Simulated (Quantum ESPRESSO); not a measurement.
# Monolayer ZrS3: surface electronic structure, part 5 of 6

Aim: the bands that angle-resolved photoemission would see on monolayer ZrS3, and the vacuum level.

Quantum ESPRESSO 7.5; DFT, PBEsol, plane waves, ultrasoft GBRV pseudopotentials, scalar-relativistic.

So far. Step 2 (The crystal that the slab is cut from): At this level the gap is 1.05 eV on the k-mesh of the self-consistent run, which can miss the band edges.

## (6) Projected DOS and spectra (continued)

Sums over each group's atoms; left-over states aren't shared out by site. Site centres, by row:

| group | element | shell | occupied states | centre of occupied part (eV) | centre up to the window's top (eV) |
| --- | --- | --- | --- | --- | --- |
| layer 1 | S | 3s | 3.291 | -11.48 | -11.16 |
| layer 1 | S | 3p | 8.302 | -3.498 | -2.796 |
| layer 2 | Zr | 5s | 0.4726 | -8.212 | -7.304 |
| layer 2 | Zr | 4p | 5.827 | -26.54 | -26.54 |
| layer 2 | Zr | 5p | 1.249 | -9.177 | -8.779 |
| layer 2 | Zr | 4d | 2.876 | -3.881 | -1.005 |
| layer 3 | S | 3s | 1.469 | -11.41 | -10.46 |
| layer 3 | S | 3p | 4.363 | -2.796 | -2.598 |
| inner group | S | 3s | 1.469 | -11.41 | -10.46 |
| inner group | S | 3p | 4.363 | -2.796 | -2.597 |
| inner group | Zr | 5s | 0.4726 | -8.213 | -7.305 |
| inner group | Zr | 4p | 5.826 | -26.54 | -26.54 |
| inner group | Zr | 5p | 1.249 | -9.177 | -8.78 |
| inner group | Zr | 4d | 2.877 | -3.881 | -1.006 |
| other layers | S | 3s | 3.291 | -11.48 | -11.16 |
| other layers | S | 3p | 8.302 | -3.498 | -2.795 |

Window up to 3.3 eV. Shell moments, by row:

| element | shell | occupied states an atom | centre of occupied part (eV) | rms width of occupied part (eV) | centre up to the window's top (eV) | rms width up to the window's top (eV) |
| --- | --- | --- | --- | --- | --- | --- |
| S | 3s | 1.587 | -11.46 | 3.289 | -10.94 | 4.179 |
| S | 3p | 4.222 | -3.256 | 3.155 | -2.731 | 3.42 |
| Zr | 5s | 0.4726 | -8.212 | 5.368 | -7.304 | 5.949 |
| Zr | 4p | 5.826 | -26.54 | 0.1456 | -26.54 | 0.1456 |
| Zr | 5p | 1.249 | -9.177 | 5.718 | -8.779 | 6.022 |
| Zr | 4d | 2.877 | -3.881 | 3.65 | -1.005 | 4.252 |

Shapes are the site's partial DOS without matrix elements, which overweights lines from ligand s bands. Emission peaks, by row:

```csv
line,energy (eV),height (%)
S K-beta,-14.61,5.254
S K-beta,-3.861,95.38
S K-beta,-1.011,100
"S K-beta, E along x",-14.61,14.65
"S K-beta, E along x",-10.61,11.77
"S K-beta, E along x",-5.011,71.36
"S K-beta, E along x",-3.911,83.97
"S K-beta, E along x",-2.011,55.6
"S K-beta, E along y",-3.661,106.2
"S K-beta, E along y",-1.661,116.9
"S K-beta, E along z",-3.961,99.06
"S K-beta, E along z",-3.061,102.3
"S K-beta, E along z",-0.9106,153.2
"S L2,3",-14.61,100
"S L2,3",-11.61,91.27
"S L2,3",-10.66,92.02
"S L2,3",-10.21,89.06
"S L2,3",-4.961,9.093
"S L2,3",-3.711,14.42
Zr L-beta2,-14.41,10.28
Zr L-beta2,-11.26,20.99
Zr L-beta2,-3.261,100
Zr L-beta2,-1.461,99.99
```

Recipe: projected DOS times atomic cross section and asymmetry factor (unpolarised light, 90° from the beam), occupied states only, a Lorentzian width of 0.2 eV growing by 0.03 eV per eV of binding energy, and a resolution of 0.35 eV. Each atom is damped by exp[−depth/(λ cos θ)], θ = 60° from the normal, λ from the universal curve. Curves are cut 10 eV under the photon energy, above any shell that the free atom's threshold puts out of reach, or at the lower edge of the window: 9.6 eV at 21.2 eV, 28.6 eV at 100 eV, 28.6 eV at 1486.7 eV and 28.6 eV at 9251.7 eV. Matrix elements of the solid and inelastic losses aren't modelled, nor non-dipole terms, which matter above 3 keV.

How the area divides among the shells (%):

```
shell  21.2 eV  100 eV  1486.7 eV  9251.7 eV
 S 3s      0.0    24.7       22.1       29.0
 S 3p     56.8    64.9       13.0        2.8
Zr 5s      0.0     0.3        0.5        1.6
Zr 4p      0.0     8.3       57.4       64.9
Zr 4d     42.9     1.7        6.5        1.1
```

## (7) Bands by layer

The bands are solved at chosen points on the fixed potential, and their plane-wave coefficients give each state's share by layer.

The input, bands.in:

```
&control
  calculation = 'bands'
  prefix = 'pes'
  outdir = './tmp'
  pseudo_dir = './pp'
  verbosity = 'high'
/
&system
  ibrav = 0
  nat = 8
  ntyp = 2
  ecutwfc = 40.0
  ecutrho = 200.0
  occupations = 'smearing'
  nbnd = 38
  smearing = 'fd'
  degauss = 0.00147
/
&electrons
  conv_thr = 8e-09
  mixing_beta = 0.3
  electron_maxstep = 120
  mixing_mode = 'local-TF'
  diago_full_acc = .true.
/
ATOMIC_SPECIES
S 32.0600 s_pbesol_v1.4.uspp.F.UPF
Zr 91.2240 zr_pbesol_v1.uspp.F.UPF
CELL_PARAMETERS angstrom
 5.028247790 0.000000000 0.000000000
 0.000000000 3.573602670 0.000000000
 0.000000000 0.000000000 20.912011090
ATOMIC_POSITIONS crystal
S 0.928633100 0.250000000 0.639720190
S 0.342306940 0.250000000 0.639639850
Zr 0.135306310 0.750000000 0.565525210
S 0.635285890 0.750000000 0.523601050
S 0.135259400 0.250000000 0.476398720
Zr 0.635238980 0.250000000 0.434475060
S 0.428248470 0.750000000 0.360359250
S 0.841909760 0.750000000 0.360280670
K_POINTS crystal
48
 0.50000000 0.00000000 0.00000000 1
 0.45000000 0.00000000 0.00000000 1
 0.40000000 0.00000000 0.00000000 1
 0.35000000 0.00000000 0.00000000 1
 0.30000000 0.00000000 0.00000000 1
 0.25000000 0.00000000 0.00000000 1
 ! [... 40 more points ...]
 0.50000000 0.07142857 0.00000000 1
 0.50000000 0.03571429 0.00000000 1
```

Command:

```
$ OMP_NUM_THREADS=1 mpirun -n 8 pw.x -nk 8 -in bands.in > bands.out
```

The program printed:

```text
[banner, memory and clock lines left out]
Program PWSCF v.7.5 starts

          URL

     Atomic positions and unit cell read from directory:
     ./tmp/pes.save/

     Message from routine setup:
     using ibrav=0 with symmetry is DISCOURAGED, use correct ibrav instead

     G-vector sticks info

     bravais-lattice index     =            0
     lattice parameter (alat)  =       9.5020  a.u.
     unit-cell volume          =    2535.8020 (a.u.)^3
     number of atoms/cell      =            8
     number of atomic types    =            2
     number of electrons       =        60.00
     number of Kohn-Sham states=           38
     kinetic-energy cutoff     =      40.0000  Ry
     charge density cutoff     =     200.0000  Ry
     Exchange-correlation= SLA  PW   PSX  PSC
                           (   1   4  10   8   0   0   0)

     celldm(1)=   9.502011  celldm(2)=   0.000000  celldm(3)=   0.000000
     celldm(4)=   0.000000  celldm(5)=   0.000000  celldm(6)=   0.000000

     crystal axes: (cart. coord. in units of alat)
               a(1) = (   1.000000   0.000000   0.000000 )
               a(2) = (   0.000000   0.710705   0.000000 )
               a(3) = (   0.000000   0.000000   4.158906 )

     reciprocal axes: (cart. coord. in units 2 pi/alat)
               b(1) = (  1.000000  0.000000  0.000000 )
               b(2) = (  0.000000  1.407053  0.000000 )
               b(3) = (  0.000000  0.000000  0.240448 )

     PseudoPot. # 1 for S  read from file:
     ./pp/s_pbesol_v1.4.uspp.F.UPF
     Pseudo is Ultrasoft + core correction, Zval =  6.0
     Generated by new atomic code, or converted to UPF format
     Using radial grid of  907 points,  6 beta functions with:
                l(1) =   0
                l(2) =   0
                l(3) =   1
                l(4) =   1
                l(5) =   2
                l(6) =   2
     Q(r) pseudized with  8 coefficients,  rinner =    1.300   1.300   1.300
                                                       1.300   1.300

     PseudoPot. # 2 for Zr read from file:
     ./pp/zr_pbesol_v1.uspp.F.UPF
     Pseudo is Ultrasoft + core correction, Zval = 12.0
     Generated by new atomic code, or converted to UPF format
     Using radial grid of  887 points,  6 beta functions with:
                l(1) =   0
                l(2) =   0
                l(3) =   1
                l(4) =   1
                l(5) =   2
                l(6) =   2
     Q(r) pseudized with  6 coefficients,  rinner =    1.200   1.200   1.200
                                                       1.200   1.200

     atomic species   valence    mass     pseudopotential
     S                 6.00    32.06000     S ( 1.00)
     Zr               12.00    91.22400     Zr( 1.00)

      2 Sym. Ops. (no inversion) found ( 1 have fractional translation)

                                    s                        frac. trans.

      isym =  1     identity

 cryst.   s( 1) = (     1          0          0      )
                  (     0          1          0      )
                  (     0          0          1      )

 cart.    s( 1) = (  1.0000000  0.0000000  0.0000000 )
                  (  0.0000000  1.0000000  0.0000000 )
                  (  0.0000000  0.0000000  1.0000000 )

      isym =  2     inv. 180 deg rotation - cart. axis [0,1,0]

 cryst.   s( 2) = (     1          0          0      )    f =(  0.0000000 )
                  (     0         -1          0      )       ( -0.5000000 )
                  (     0          0          1      )       (  0.0000000 )

 cart.    s( 2) = (  1.0000000  0.0000000  0.0000000 )    f =(  0.0000000 )
                  (  0.0000000 -1.0000000  0.0000000 )       ( -0.3553527 )
                  (  0.0000000  0.0000000  1.0000000 )       (  0.0000000 )

   Cartesian axes

     site n.     atom                  positions (alat units)
         1        S      tau(   1) = (   0.9286331   0.1776763   2.6605363  )
         2        S      tau(   2) = (   0.3423069   0.1776763   2.6602022  )
         3        Zr     tau(   3) = (   0.1353063   0.5330290   2.3519663  )
         4        S      tau(   4) = (   0.6352859   0.5330290   2.1776077  )
         5        S      tau(   5) = (   0.1352594   0.1776763   1.9812976  )
         6        Zr     tau(   6) = (   0.6352390   0.1776763   1.8069410  )
         7        S      tau(   7) = (   0.4282485   0.5330290   1.4987003  )
         8        S      tau(   8) = (   0.8419098   0.5330290   1.4983735  )

   Crystallographic axes

     site n.     atom                  positions (cryst. coord.)
         1        S      tau(   1) = (  0.9286331  0.2500000  0.6397202  )
         2        S      tau(   2) = (  0.3423069  0.2500000  0.6396399  )
         3        Zr     tau(   3) = (  0.1353063  0.7500000  0.5655252  )
         4        S      tau(   4) = (  0.6352859  0.7500000  0.5236011  )
         5        S      tau(   5) = (  0.1352594  0.2500000  0.4763987  )
         6        Zr     tau(   6) = (  0.6352390  0.2500000  0.4344751  )
         7        S      tau(   7) = (  0.4282485  0.7500000  0.3603593  )
         8        S      tau(   8) = (  0.8419098  0.7500000  0.3602807  )

     number of k points=    48  Fermi-Dirac smearing, width (Ry)=  0.0015
                       cart. coord. in units 2pi/alat
        k(    1) = (   0.5000000   0.0000000   0.0000000), wk =   0.0416667
        k(    2) = (   0.4500000   0.0000000   0.0000000), wk =   0.0416667
        k(    3) = (   0.4000000   0.0000000   0.0000000), wk =   0.0416667
        k(    4) = (   0.3500000   0.0000000   0.0000000), wk =   0.0416667
        k(    5) = (   0.3000000   0.0000000   0.0000000), wk =   0.0416667
        k(    6) = (   0.2500000   0.0000000   0.0000000), wk =   0.0416667
        k(    7) = (   0.2000000   0.0000000   0.0000000), wk =   0.0416667
        k(    8) = (   0.1500000   0.0000000   0.0000000), wk =   0.0416667
        k(    9) = (   0.1000000   0.0000000   0.0000000), wk =   0.0416667
        k(   10) = (   0.0500000   0.0000000   0.0000000), wk =   0.0416667
        k(   11) = (   0.0000000   0.0000000   0.0000000), wk =   0.0416667
        k(   12) = (   0.0000000   0.0502519   0.0000000), wk =   0.0416667
        k(   13) = (   0.0000000   0.1005038   0.0000000), wk =   0.0416667
        k(   14) = (   0.0000000   0.1507557   0.0000000), wk =   0.0416667
        k(   15) = (   0.0000000   0.2010075   0.0000000), wk =   0.0416667
        k(   16) = (   0.0000000   0.2512594   0.0000000), wk =   0.0416667
[...]
cryst. coord.
[...]
k(   41) = (   0.5000000   0.2857143   0.0000000), wk =   0.0416667
        k(   42) = (   0.5000000   0.2500000   0.0000000), wk =   0.0416667
        k(   43) = (   0.5000000   0.2142857   0.0000000), wk =   0.0416667
        k(   44) = (   0.5000000   0.1785714   0.0000000), wk =   0.0416667
        k(   45) = (   0.5000000   0.1428571   0.0000000), wk =   0.0416667
        k(   46) = (   0.5000000   0.1071429   0.0000000), wk =   0.0416667
        k(   47) = (   0.5000000   0.0714286   0.0000000), wk =   0.0416667
        k(   48) = (   0.5000000   0.0357143   0.0000000), wk =   0.0416667

     Dense  grid:   121153 G-vectors     FFT dimensions: (  45,  32, 180)

     Smooth grid:    86751 G-vectors     FFT dimensions: (  40,  30, 160)

     Dynamical RAM for                 wfc:       6.28 MB

     Dynamical RAM for     wfc (w. buffer):       6.28 MB

     Dynamical RAM for           str. fact:       3.70 MB

     Dynamical RAM for           local pot:       0.00 MB

     Dynamical RAM for          nlocal pot:      23.80 MB

     Dynamical RAM for                qrad:       2.27 MB

     Dynamical RAM for          rho,v,vnew:      11.48 MB

     Dynamical RAM for           G-vectors:       7.59 MB

     Dynamical RAM for          h,s,v(r/c):       0.26 MB

     Dynamical RAM for          <psi|beta>:       0.08 MB

     Dynamical RAM for                 psi:      12.56 MB

     Dynamical RAM for                hpsi:      12.56 MB

     Dynamical RAM for                spsi:      12.56 MB

     Dynamical RAM for      wfcinit/wfcrot:      12.60 MB

     Dynamical RAM for           addusdens:      45.98 MB

     The potential is recalculated from file :
     ./tmp/pes.save/charge-density

     negative rho (up, down):  1.273E-01 0.000E+00
     Starting wfcs are   50 randomized atomic wfcs

     Band Structure Calculation
     Davidson diagonalization with overlap

     Computing kpt #:     1  of     6 on this pool

     Computing kpt #:     2  of     6 on this pool

     Computing kpt #:     3  of     6 on this pool

     Computing kpt #:     4  of     6 on this pool

     Computing kpt #:     5  of     6 on this pool

     Computing kpt #:     6  of     6 on this pool

     ethr =  1.33E-11,  avg # of iterations = 73.2

     End of band structure calculation

          k = 0.5000 0.0000 0.0000 ( 10772 PWs)   bands (ev):

   -48.3678 -48.3677 -26.6036 -26.6035 -26.4382 -26.4381 -26.3779 -26.3777
   -14.6302 -14.6299 -11.9906 -11.9902 -10.9325 -10.9321  -4.6044  -4.6039
    -3.7241  -3.7238  -3.3060  -3.3050  -2.4009  -2.3989  -2.1393  -2.1366
    -1.6942  -1.6922  -0.7180  -0.7174  -0.2096  -0.2090   1.3184   1.3204
     1.6019   1.6028   2.9389   2.9399   3.9084   3.9092

          k = 0.4500 0.0000 0.0000 ( 10790 PWs)   bands (ev):

   -48.3681 -48.3674 -26.6079 -26.5991 -26.4393 -26.4371 -26.3804 -26.3747
   -14.6482 -14.6268 -12.0662 -11.9116 -10.9342 -10.8915  -4.7581  -4.4664
    -3.8227  -3.7038  -3.3117  -3.3055  -2.5559  -2.4162  -2.1009  -2.0581
    -1.7736  -1.5971  -0.7010  -0.6802  -0.2453  -0.1655   1.3281   1.4015
     1.5553   1.7174   2.8609   3.0377   3.9061   3.9109

          k = 0.4000 0.0000 0.0000 ( 10809 PWs)   bands (ev):

   -48.3684 -48.3670 -26.6119 -26.5945 -26.4403 -26.4360 -26.3826 -26.3713
   -14.6795 -14.6379 -12.1410 -11.8283 -10.8934 -10.8180  -4.9092  -4.3728
    -3.9657  -3.7916  -3.3240  -3.3113  -2.8511  -2.4363  -2.0294  -1.9134
    -1.8383  -1.4859  -0.6458  -0.6201  -0.2731  -0.1157   1.3588   1.5390
     1.6116   1.9395   2.8217   3.1513   3.8961   3.9182

          k = 0.3500 0.0000 0.0000 ( 10811 PWs)   bands (ev):

   -48.3687 -48.3667 -26.6156 -26.5899 -26.4414 -26.4351 -26.3843 -26.3677
   -14.7210 -14.6606 -12.2156 -11.7417 -10.8110 -10.7185  -5.0440  -4.3817
    -4.1382  -3.9322  -3.3415  -3.3217  -3.1970  -2.4261  -1.8987  -1.8881
    -1.7571  -1.3608  -0.5890  -0.5686  -0.2937  -0.0638   1.3615   1.5430
     1.9190   2.2749   2.8468   3.2915   3.8724   3.9357

          k = 0.3000 0.0000 0.0000 ( 10817 PWs)   bands (ev):

[...]
2.2690   2.6958   2.9494   3.4825   3.8302   3.9667

          k = 0.2500 0.0000 0.0000 ( 10849 PWs)   bands (ev):

[...]
2.5941   3.1190   3.1646   3.7475   3.7695   4.0124

          k = 0.2000 0.0000 0.0000 ( 10847 PWs)   bands (ev):

[...]
2.8637   3.3291   3.6366   3.6973   4.0645   4.0713

          k = 0.1500 0.0000 0.0000 ( 10833 PWs)   bands (ev):

[...]
3.0931   3.5467   3.6268   4.0487   4.1386   4.2785

          k = 0.1000 0.0000 0.0000 ( 10851 PWs)   bands (ev):

[...]
3.3053   3.5706   3.7372   4.2042   4.2049   4.3178

          k = 0.0500 0.0000 0.0000 ( 10861 PWs)   bands (ev):

[...]
3.4939   3.5358   3.8671   4.1573   4.2559   4.3568

          k = 0.0000 0.0000 0.0000 ( 10865 PWs)   bands (ev):

[...]
3.5243   3.5843   3.9129   4.1410   4.2755   4.2923

          k = 0.0000 0.0503 0.0000 ( 10867 PWs)   bands (ev):

[...]
3.4956   3.6436   3.9216   4.0739   4.2090   4.2982

          k = 0.0000 0.1005 0.0000 ( 10855 PWs)   bands (ev):

[...]
3.4734   3.7559   3.9364   3.9432   4.1085   4.3105

          k = 0.0000 0.1508 0.0000 ( 10855 PWs)   bands (ev):

[...]
3.4728   3.8028   3.9000   3.9649   4.0225   4.3277

          k = 0.0000 0.2010 0.0000 ( 10835 PWs)   bands (ev):

[...]
3.4929   3.7071   3.9595   3.9651   4.0664   4.3411

          k = 0.0000 0.2513 0.0000 ( 10823 PWs)   bands (ev):

[...]
3.5318   3.6633   3.9193   3.9213   4.2429   4.2864

[...]
k = 0.5000 0.4020 0.0000 ( 10796 PWs)   bands (ev):

[...]
2.8636   2.8656   3.3060   3.3061   4.1506   4.1514

          k = 0.5000 0.3518 0.0000 ( 10816 PWs)   bands (ev):

[...]
2.6655   2.6676   3.3111   3.3113   4.0104   4.0111

          k = 0.5000 0.3015 0.0000 ( 10798 PWs)   bands (ev):

[...]
2.4579   2.4601   3.3132   3.3135   3.8762   3.8769

          k = 0.5000 0.2513 0.0000 ( 10806 PWs)   bands (ev):

[...]
2.2495   2.2515   3.2940   3.2945   3.7742   3.7749

          k = 0.5000 0.2010 0.0000 ( 10798 PWs)   bands (ev):

[...]
2.0489   2.0508   3.2361   3.2367   3.7300   3.7307

          k = 0.5000 0.1508 0.0000 ( 10800 PWs)   bands (ev):

[...]
1.8683   1.8699   3.1425   3.1433   3.7505   3.7513

          k = 0.5000 0.1005 0.0000 ( 10808 PWs)   bands (ev):

   -48.3670 -48.3669 -26.6005 -26.6004 -26.4529 -26.4528 -26.3759 -26.3758
   -14.6118 -14.6115 -11.9762 -11.9758 -10.9229 -10.9225  -4.5532  -4.5528
    -3.7272  -3.7271  -3.3834  -3.3823  -2.4965  -2.4962  -2.1623  -2.1616
    -1.7041  -1.7028  -0.7124  -0.7116  -0.3621  -0.3618   1.3628   1.3647
     1.7238   1.7251   3.0421   3.0430   3.8128   3.8136

          k = 0.5000 0.0503 0.0000 ( 10816 PWs)   bands (ev):

   -48.3676 -48.3675 -26.6028 -26.6027 -26.4420 -26.4419 -26.3773 -26.3772
   -14.6255 -14.6252 -11.9870 -11.9866 -10.9301 -10.9297  -4.5914  -4.5909
    -3.7240  -3.7238  -3.3279  -3.3269  -2.4204  -2.4191  -2.1481  -2.1459
    -1.6989  -1.6971  -0.7127  -0.7120  -0.2533  -0.2527   1.3326   1.3346
     1.6323   1.6334   2.9667   2.9678   3.8792   3.8800

     XML data file, pseudopotentials, collected wavefunctions

                                        0.00s GPU  (     341 calls)
```

It took 67 s on 8 MPI ranks of Arm Neoverse V2, shared host.

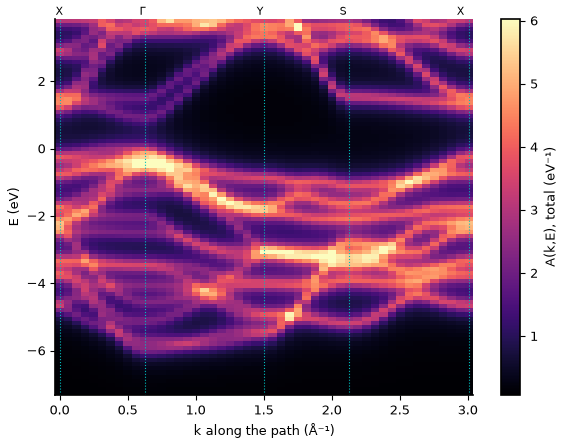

A(k,E), total over k along the path and E. Zero: valence-band maximum.

(Part 5 of 6 ends here.)

[Logs are printed without paths, hosts, clocks, repeated set-up lines and the standing remarks that a program may print on its own settings, such as how far it seeks lower states.]

[Hosts, paths, dates, database ids (printed as entryN), source tags and the programs' standing remarks are cut or masked in the printed files.]

[Maps of the electrostatic potential energy from the unnamed code leave out the sawtooth potential of an applied field or a dipole correction, so their vacuum need not be flat; work functions include it.]
